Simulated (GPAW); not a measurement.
# Bilayer T-MgBr2: surface electronic structure, part 3 of 3

Aim: the bands that angle-resolved photoemission would see on bilayer T-MgBr2, and the vacuum level.

GPAW 26.7.0; DFT, PBEsol, PAW datasets of GPAW, plane waves, scalar-relativistic.

So far, gap on the k-mesh (eV): step 2 (the crystal that the slab is cut from) 4.13.

## Step 4: Bands by layer

The main run: bands along the zone's path, each state's share in the top and middle regions, the DOS and the planar potential.

The input, run.py:

```python
import json
import numpy as np
from ase import Atoms
from ase.parallel import paropen
from gpaw import GPAW, PW, FermiDirac, Mixer, MixerDif, setup_paths

setup_paths.insert(0, '.')
atoms = Atoms(['Br', 'Mg', 'Br', 'Br', 'Mg', 'Br'],
              cell=[[3.81, 0.0, 0.0], [-1.905, 3.299557, 0.0], [0.0, 0.0, 24.39]],
              scaled_positions=[[0.333333, 0.666667, 0.690212], [-0.0, 0.0, 0.628449], [0.666667, 0.333333, 0.566884], [0.333333, 0.666667, 0.433116], [0.0, -0.0, 0.371551], [0.666667, 0.333333, 0.309788]],
              pbc=(True, True, True))
params = dict(mode=PW(420),
              xc='PBEsol',
              kpts={'size': (12, 12, 1), 'gamma': True},
              occupations=FermiDirac(0.02),
              nbands=-10,
              maxiter=200,
              txt='gs.txt',
              mixer=Mixer(0.05, 8, 80))
atoms.calc = calc = GPAW(**params)
atoms.get_potential_energy()
ef = calc.get_fermi_level()
nk, ns = len(calc.get_ibz_k_points()), calc.get_number_of_spins()
out = dict(free=atoms.get_potential_energy(force_consistent=True), ef=ef, nel=calc.get_number_of_electrons(), cell=atoms.cell[:], frac=atoms.get_scaled_positions(wrap=False),
           eig=[[calc.get_eigenvalues(k, s) for k in range(nk)] for s in range(ns)], forces=atoms.get_forces(apply_constraint=False))
out['v'] = calc.get_electrostatic_potential().mean(axis=(0, 1))
out['site_potential'] = calc.get_atomic_electrostatic_potentials()
dos = calc.dos(shift_fermi_level=False)
e = ef + np.arange(-30, 12, 0.05)
out['e'], out['dos'] = e - ef, dos.raw_dos(e, width=0.12)
kpts = [[0.333333, 0.333333, 0.0], [0.316667, 0.316667, 0.0], [0.3, 0.3, 0.0], [0.283333, 0.283333, 0.0], ..., [0.35, 0.3, 0.0]]  # list cut here
bands = calc.fixed_density(kpts=kpts, symmetry='off', txt='bands.txt', convergence={'bands': -2})
out['band_e'] = [[bands.get_eigenvalues(k, s) for k in range(len(kpts))] for s in range(ns)]
bands.write('bands.gpw', mode='all')
with paropen('out.json', 'w') as f:
    json.dump(out, f, default=lambda a: a.tolist())
```

Started as:

```
gpaw-setup -f PBEsol Br > setup.log
gpaw-setup -f PBEsol Mg > setup.log
OMP_NUM_THREADS=1 mpirun -n 4 gpaw python run.py > run.log
```

Numbers of over 12 decimals in the logs are rounded to 6 here.

The program printed:

```text
__  _  _
 | _ |_)|_||  |
 |__||  | ||/\| - 26.7.0

units:  Angstrom and eV
cores:  4
OpenMP: True

Versions:

Paths:

Git-hashes:

OMP_NUM_THREADS: 1

Environment variables:
  GPAW_CPUPY:          False
  GPAW_DEBUG:          False
  GPAW_MPI_BACKEND:    cgpaw
  GPAW_MPI_OPTIONS:    None
  GPAW_NO_C_EXTENSION: False
  GPAW_NO_GPU_MPI:     False
  GPAW_TRACE:          False
  GPAW_USE_GPUS:       False

Input parameters:
  mode=PW(ecut=420.0),
  kpts=MonkhorstPack(size=(12, 12, 1), gamma=True),
  maxiter=200,
  mixer=Pulay(name='pulay', nmaxold=8, beta=0.05, weight=80, sigma=0.015, g_ss=None),
  nbands=-10,
  occupations=Occupations(name='fermi-dirac', width=0.02, fixmagmom=False),
  xc=XC(name='PBEsol')

Diagonalizing LCAO Hamiltonian
Converting LCAO to pw mode

         Br

       Mg
             Br

         Br

       Mg

             Br

Atoms  # Å, Bohr magnetons
|   | symbol |         x |        y |         z |    initial magnetic moments |
|---|--------|-----------|----------|-----------|-----------------------------|
| 0 |     Br | -0.000002 | 2.199706 | 16.834271 | ( 0.0000,  0.0000,  0.0000) |
| 1 |     Mg |  0.000000 | 0.000000 | 15.327871 | ( 0.0000,  0.0000,  0.0000) |
| 2 |     Br |  1.905002 | 1.099851 | 13.826301 | ( 0.0000,  0.0000,  0.0000) |
| 3 |     Br | -0.000002 | 2.199706 | 10.563699 | ( 0.0000,  0.0000,  0.0000) |
| 4 |     Mg |  0.000000 | 0.000000 |  9.062129 | ( 0.0000,  0.0000,  0.0000) |
| 5 |     Br |  1.905002 | 1.099851 |  7.555729 | ( 0.0000,  0.0000,  0.0000) |

Unit cell  # Å
| periodic |         x |        y |         z |   lengths |     angles |
|----------|-----------|----------|-----------|-----------|------------|
|      yes |  3.810000 | 0.000000 |  0.000000 |  3.810000 |  90.000000 |
|      yes | -1.905000 | 3.299557 |  0.000000 |  3.810000 |  90.000000 |
|      yes |  0.000000 | 0.000000 | 24.390000 | 24.390000 | 119.999998 |

Number of symmetries: 2
Symmetry operations  # r_c * U_cc + t_c -> r_c
|   | kind |            matrix            |
|---|------|------------------------------|
| 0 |  E   |  1, 0, 0,  0, 1, 0,  0, 0, 1 |
| 1 |  i   | -1, 0, 0,  0,-1, 0,  0, 0,-1 |

BZ-sampling:
  Number of BZ points: 144
  Number of IBZ points: 74

  Monkhorst-Pack size: [12, 12, 1]
  Monkhorst-Pack shift: [0.041667, 0.041667, 0.0]

K-points  # in reciprocal-cell coordinates
|     |                                coordinates |     weight |
|-----|--------------------------------------------|------------|
|   0 | ( -0.00000000,  -0.00000000,   0.00000000) | 0.00694444 |
|   1 | ( -0.00000000,   0.08333333,   0.00000000) | 0.01388889 |
|   2 | ( -0.00000000,   0.16666667,   0.00000000) | 0.01388889 |
|   3 | ( -0.00000000,   0.25000000,   0.00000000) | 0.01388889 |
|   4 | ( -0.00000000,   0.33333333,   0.00000000) | 0.01388889 |
|   5 | ( -0.00000000,   0.41666667,   0.00000000) | 0.01388889 |
|   6 | ( -0.00000000,   0.50000000,   0.00000000) | 0.00694444 |
|   7 | (  0.08333333,  -0.41666667,   0.00000000) | 0.01388889 |
|   8 | (  0.08333333,  -0.33333333,   0.00000000) | 0.01388889 |
|   9 | (  0.08333333,  -0.25000000,   0.00000000) | 0.01388889 |
| ... |                                            |            |
|  73 | (  0.50000000,   0.50000000,   0.00000000) | 0.00694444 |

Plane wave coefficients: 6041
Cutoff: 420.0 eV

Spin-components: 1 (collinear spins)
Bands:           34
Projectors:      30
Spin-degeneracy: 2
Datatype:        complex128

  Storage: CPU
  Wave functions: 240_449_088 bytes (60_112_272 per core)
  Projectors: 176_800_800 bytes (44_200_200 per core)

Parallelization:
  kpt:    4
  domain: 1
  band:   1

Density:
  Valence electrons: 48.0
  Components: 1
  Grid points: [ 20  20 120]
  Charge: 0.0  # |e|

Potential:
  Grid points: [ 20  20 120]

species:
  Br:
    name:    Bromine
    Z:       35.0
    valence: 7
    core:    28
    charge:  0.0  # [|e|]
    compensation charges:
      type: gauss
      rc: 0.35  # [Å]
      lmax: 2
    cutoffs:
      filter: 1.98  # [Å]
      core: 2.38  # [Å]
    projectors
    | kind |    occ | energy [eV] | rcut [Å] |
    |------|--------|-------------|----------|
    |   4s |  2.000 |     -20.120 |    1.111 |
    |   4p |  5.000 |      -7.856 |    1.111 |
    |    s |        |       7.091 |    1.111 |
    |    p |        |      19.355 |    1.111 |
    |    d |        |       0.000 |    1.111 |

    Using partial waves for Br as LCAO basis

  Mg:
    name:    Magnesium
    Z:       12.0
    valence: 10
    core:    2
    charge:  0.0  # [|e|]
    compensation charges:
      type: gauss
      rc: 0.33  # [Å]
      lmax: 2
    cutoffs:
      filter: 1.86  # [Å]
      core: 0.54  # [Å]
    projectors
    | kind |    occ | energy [eV] | rcut [Å] |
    |------|--------|-------------|----------|
    |   2s |  2.000 |     -79.588 |    1.090 |
    |   3s |  2.000 |      -4.679 |    1.090 |
    |   2p |  6.000 |     -46.550 |    1.085 |
    |   3p |  0.000 |      -1.306 |    1.085 |
    |    d |        |       0.000 |    1.037 |

    Using partial waves for Mg as LCAO basis

Reference energy: -294296.796918  # eV

eigensolver:
  PPCG
  Converge bands: occupied
  niter=2

density mixing:
  Pulay-Mixer
  Linear mixing parameters: 0.05
  Old densities: 8
  Fourier metric: weight=80, sigma=0.015

occupation numbers:
  Fermi-Dirac:
    width: 0.0200  # eV

poisson solver:
  ecut: 3360.0  # eV

xc functional:
  name: PBEsol with 2 nearest neighbor stencil

Initialization done in: 5.264 s

convergence criteria:
- Maximum [total energy] change in last 3 cyles: 0.0005 eV / valence electron
- Maximum integral of absolute [dens]ity change: 0.0001 electrons / valence electron
- Maximum integral of absolute [eigenst]ate change: 4e-08 eV^2 / valence electron
maximum number of iterations: 200

SCF iterations
|iter     |     time |      energy | eigst |  dens |
|---------|----------|-------------|-------|-------|
|iter:   1|       0s |  -20.212922 | -0.28 |       |
|iter:   2|       4s |  -20.174706 | -1.78 | -1.35 |
|iter:   3|       8s |  -19.937699 | -1.85 | -1.38 |
|iter:   4|      12s |  -19.935083 | -2.39 | -1.68 |
|iter:   5|      16s |  -19.937063c| -2.46 | -1.80 |
|iter:   6|      20s |  -19.934864c| -2.92 | -2.26 |
|iter:   7|      23s |  -19.932266c| -3.77 | -2.54 |
|iter:   8|      27s |  -19.932287c| -4.53 | -3.19 |
|iter:   9|      30s |  -19.932279c| -5.04 | -3.28 |
|iter:  10|      33s |  -19.932263c| -5.17 | -3.32 |
|iter:  11|      37s |  -19.932261c| -5.72 | -3.98 |
|iter:  12|      40s |  -19.932261c| -6.13 | -4.10c|
|iter:  13|      43s |  -19.932261c| -6.47 | -4.39c|
|iter:  14|      47s |  -19.932261c| -6.83 | -4.90c|
|iter:  15|      50s |  -19.932261c| -7.17 | -5.09c|
|iter:  16|      53s |  -19.932261c| -7.49c| -5.56c|

Converged in 16 steps
SCF loop duration: 56.021 s (3.501 s/step)
Energy contributions relative to reference atoms: (reference = -294296.796918)

Energy contributions:
  Kinetic:          25.945700
  Coulomb:         -23.741033
  Zero:             -0.232466
  External:          0.000000
  Xc:              -21.904463
  Entropy:          -0.000000
  Spinorbit:         0.000000
  ----------------------------
  Free energy:     -19.932261
  Extrapolated:    -19.932261

dipole moment: (-5.467797, -9.470502, -0.000074)  # |e|*Ang

Fermi level: -0.647
Eigenvalues  # (at kpt = [-0.000, -0.000, 0.000])
| band index |      eig [eV] | occ [0-2] |
|------------|---------------|-----------|
|          0 |       -76.911 |     2.000 |
|        ... |               |           |
|         16 |        -3.385 |     2.000 |
|         17 |        -3.338 |     2.000 |
|         18 |        -3.338 |     2.000 |
|         19 |        -3.199 |     2.000 |
|         20 |        -3.046 |     2.000 |
|         21 |        -3.046 |     2.000 |
|         22 |        -3.006 |     2.000 |
|         23 |        -3.006 |     2.000 |
|         24 |         1.630 |     0.000 |
|         25 |         2.209 |     0.000 |
|         26 |         2.953 |     0.000 |
|         27 |         2.975 |     0.000 |
|         28 |         4.039 |     0.000 |
|         29 |         4.265 |     0.000 |
|         30 |         5.073 |     0.000 |
|         31 |         5.880 |     0.000 |
|        ... |               |           |
|         33 |         5.981 |     0.000 |

Gap: 4.635 eV
Transition (v -> c):
  (s=0, k=0, n=23, [-0.00, -0.00, 0.00]) -> (s=0, k=0, n=24, [-0.00, -0.00, 0.00])
No difference between direct/indirect transitions

Forces  # eV/Ang
|        x |        y |        z |
|----------|----------|----------|
|  0.00001 | -0.00001 |  0.00963 |  # Br   0
|  0.00000 |  0.00000 |  0.02763 |  # Mg   1
| -0.00000 |  0.00001 |  0.00855 |  # Br   2
|  0.00000 | -0.00001 | -0.00855 |  # Br   3
| -0.00000 | -0.00000 | -0.02763 |  # Mg   4
| -0.00001 |  0.00001 | -0.00963 |  # Br   5

Force computation time: 0.343  # s

timing:  # [seconds]
  Total:  172.340  # ━━━━━━━━━━━━━━━━━━━━━━━━━━━━━━━━━━━━━━━━━━━━━━━━━━━━━━━━
  Init:     4.734  # ━╸
  SCF:     56.021  # ━━━━━━━━━━━━━━━━━━
  Forces:   0.343  #

Max RSS: 413.418  # MiB
```

The job ended after 2.9 min (4 MPI ranks of AMD EPYC 7R43, shared host; 12 min of CPU time).

Numbers from this step:

```
Fermi energy                                                        : -0.6474 eV
ionisation potential, upper face                                    : 7.337 eV
upper vacuum level less the lowest empty level (Kohn–Sham affinity) : 2.702 eV
ionisation potential, lower face                                    : 7.337 eV
```

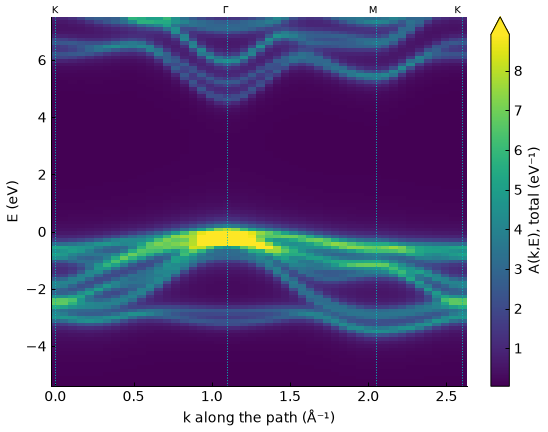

A(k,E), total over k along the path and E. Zero: valence-band maximum.

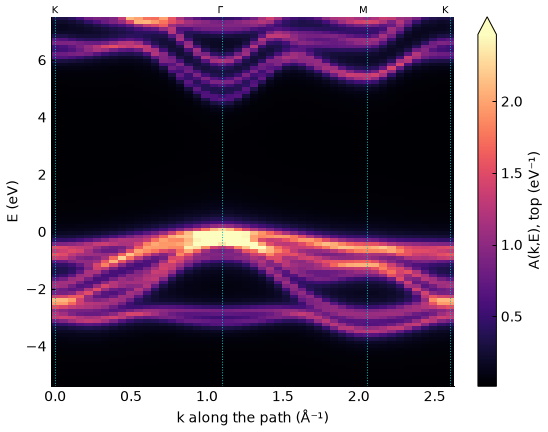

A(k,E), top over k along the path and E. Zero: valence-band maximum.

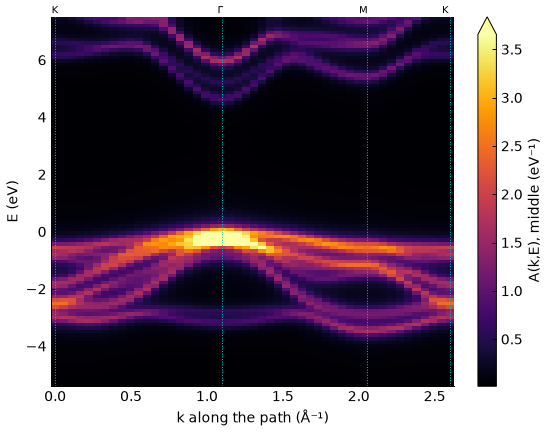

A(k,E), middle over k along the path and E. Zero: valence-band maximum.

Peaks of A(k,E) at the labelled points: for each region the eleven nearest the zero at most, each over 6 % of that point's highest, and the highest may be left out; weight and spread sum the levels within three half widths or 0.3 eV, so near peaks share levels. Peaks of the spectral function, the first 40 of 70 rows:

```csv
point,weight on,E (eV),A (1/eV),weight near the peak,rms spread of levels (eV)
K,total,-2.96,4.664,4,0.212
K,total,-2.52,6.711,5,0.205
K,total,-2.42,6.663,4,0.096
K,total,-1.86,4.06,2,0.077
K,total,-0.84,5.298,4,0.151
K,total,-0.56,5.241,4,0.151
K,total,6.18,2.384,2,0.224
K,total,6.62,2.417,2,0.224
K,top,-2.96,1.378,1.105,0.21
K,top,-2.4,2.097,1.208,0.095
K,top,-1.88,1.156,0.55,0.077
K,top,-0.84,1.662,1.207,0.151
K,top,-0.56,1.515,1.207,0.151
K,top,6.18,0.827,0.724,0.224
K,top,6.62,0.907,0.724,0.224
K,middle,-2.98,1.695,1.592,0.214
K,middle,-2.56,2.557,1.728,0.191
K,middle,-1.82,1.619,0.828,0.077
K,middle,-0.84,1.75,1.404,0.151
K,middle,-0.56,1.957,1.404,0.151
K,middle,6.18,0.654,0.492,0.222
K,middle,6.62,0.536,0.492,0.222
Γ,total,-3.18,2.443,2,0.201
Γ,total,-2.8,2.462,2,0.201
Γ,total,-0.84,3.227,1,0
Γ,total,-0.32,11.01,9,0.16
Γ,total,-0.04,10.92,9,0.16
Γ,total,4.64,2.35,1,0
Γ,total,5.22,2.464,1,0
Γ,total,5.98,4.405,2,0.011
Γ,total,7.08,2.978,2,0.113
Γ,total,7.24,2.976,2,0.113
Γ,top,-3.18,0.762,0.68,0.2
Γ,top,-2.8,0.897,0.68,0.2
Γ,top,-0.84,0.987,0.326,0
Γ,top,-0.32,2.964,2.487,0.157
Γ,top,-0.04,3.147,2.487,0.157
Γ,top,4.64,0.7,0.294,0
Γ,top,5.22,0.9,0.379,0
Γ,top,5.96,1.192,0.536,0.011
```

The planar mean, electrostatic potential oscillates, so the rows of the table below give means over windows of 2.5 Å about each position, cut where the curve ends. Its maxima inside the range that stand out by 2 % of the span (Å: eV): 8.4: -0.573, 9.8: -0.642, 12.2: 6.89, 14.6: -0.642, 16.0: -0.573. Its minima: 7.6: -10.1, 9.0: -4.08, 10.6: -10.2, 13.8: -10.2, 15.3: -4.08, 16.8: -10.1.

From the valence-band maximum. The planar mean, electrostatic potential by z; means over each step:

```csv
z (Å),"planar mean, electrostatic potential (eV)"
0.0,7.34
2.5,7.34
5.0,7.25
7.5,-1.79
10.0,-3.95
12.5,3.38
15.0,-3.33
17.5,0.212
20.0,7.33
22.5,7.34
```

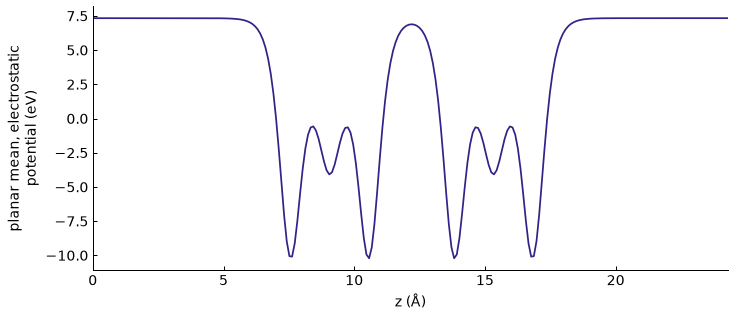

Planar mean, electrostatic potential against z.

The DOS has structure finer than the step of the table below, so its rows give means over 1 eV, whole bins alone (the curve runs from -15.0 to 7.91 eV). Peaks (eV: height): -13.0: 18.9, -2.8: 7.77, -0.5: 16.8, 6.2: 5.23, 7.6: 7.63.

DOS against E, zero at the valence-band maximum; means over each step:

```csv
E (eV),DOS (states/eV/cell)
-14,0.643
-13,7.36
-12,4.0e-5
-11,0
-10,0
-9,0
-8,0
-7,0
-6,0
-5,0
-4,0.0946
-3,5.87
-2,4.00
-1,9.17
0,4.86
1,0
2,0
3,0
4,0.00113
5,0.382
6,3.63
7,4.18
```

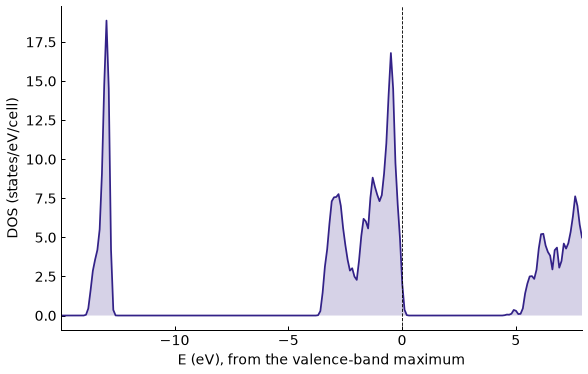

DOS against E.

Electrostatic potential energy averaged over the atom's compensation charge by atom:

```csv
atom,electrostatic potential energy averaged over the atom's compensation charge (eV)
Br1,-117
Mg2,-57
Br3,-117
Br4,-117
Mg5,-57
Br6,-117
```

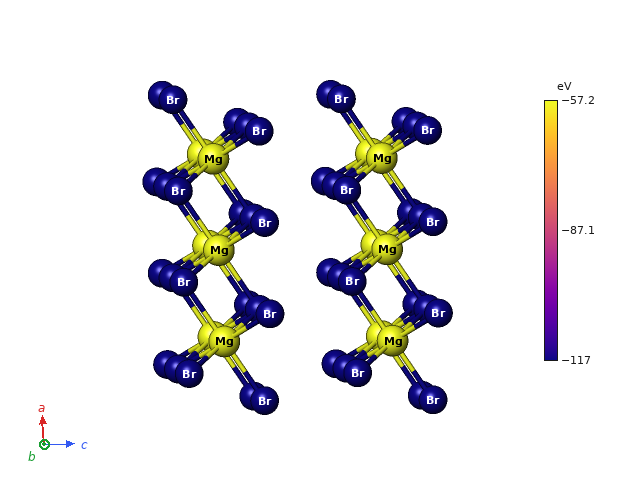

Atoms coloured by electrostatic potential energy averaged over the atom's compensation charge. 2×1×1 cells are drawn. Some periodic images of atoms are drawn too.

States with weight above 0.08 nearest the zero at K of the zone, within the window kept, -3.5 to 7.5 eV (levels that the program groups as degenerate share a row):

```csv
E (eV),"weight, total","weight, top","weight, middle"
-3.04,1.00,0.27,0.41
-2.94,1.00,0.32,0.32
-2.57,2.00,0.51,0.87
-2.38,2.00,0.69,0.54
-1.90,1.00,0.29,0.38
-1.75,1.00,0.26,0.45
-0.85,2.00,0.64,0.63
-0.55,2.00,0.56,0.77
6.17,1.00,0.34,0.28
6.62,1.00,0.38,0.21
```

States with weight above 0.08 nearest the zero at Γ of the zone, within the window kept, -3.5 to 7.5 eV (levels that the program groups as degenerate share a row):

```csv
E (eV),"weight, total","weight, top","weight, middle"
-3.19,1.00,0.30,0.34
-2.79,1.00,0.38,0.22
-0.86,1.00,0.33,0.30
-0.38,2.00,0.46,0.99
-0.33,2.00,0.57,0.78
-0.19,1.00,0.29,0.36
-0.04,2.00,0.64,0.66
0.00,2.00,0.53,0.87
4.63,1.00,0.29,0.36
5.21,1.00,0.38,0.19
```

States with weight above 0.08 nearest the zero at M of the zone, within the window kept, -3.5 to 7.5 eV (levels that the program groups as degenerate share a row):

```csv
E (eV),"weight, total","weight, top","weight, middle"
-2.98,1.00,0.33,0.31
-2.79,1.00,0.30,0.36
-1.46,1.00,0.28,0.38
-1.19,1.00,0.25,0.46
-1.12,1.00,0.35,0.26
-1.11,1.00,0.31,0.35
-0.65,1.00,0.27,0.40
-0.62,1.00,0.33,0.30
-0.51,1.00,0.31,0.36
-0.41,1.00,0.25,0.46
```

The largest force component on a free atom is 0.028 eV/Å, so the atoms are at rest for these settings too.

## Step 5: What came out

| Quantity | Value |
| --- | --- |
| ionisation potential | 7.34 eV |
| electron affinity (Kohn–Sham) | 2.70 eV |

The valence top of bilayer T-MgBr2 lies 7.34 eV below the vacuum and the lowest empty level 2.70 eV. The gap on the path is direct at Γ. The scalar-relativistic gap is 0.51 eV wider than in the crystal as given, the usual direction, since the bands that disperse along the stacking narrow in few sheets; relaxation of the sheet may add to it. The in-plane lattice is the parent's, not this functional's own, and band edges are sensitive to such strain. The affinity uses the Kohn–Sham gap, which is too small, so the true affinity is lower and the true ionisation potential usually higher.

[Logs are printed without paths, hosts, clocks, repeated set-up lines and the standing remarks that a program may print on its own settings, such as how far it seeks lower states.]

[Hosts, paths, dates, database ids (printed as entryN), source tags and the programs' standing remarks are cut or masked in the printed files.]

[Maps of the electrostatic potential energy from the unnamed code leave out the sawtooth potential of an applied field or a dipole correction, so their vacuum need not be flat; work functions include it.]
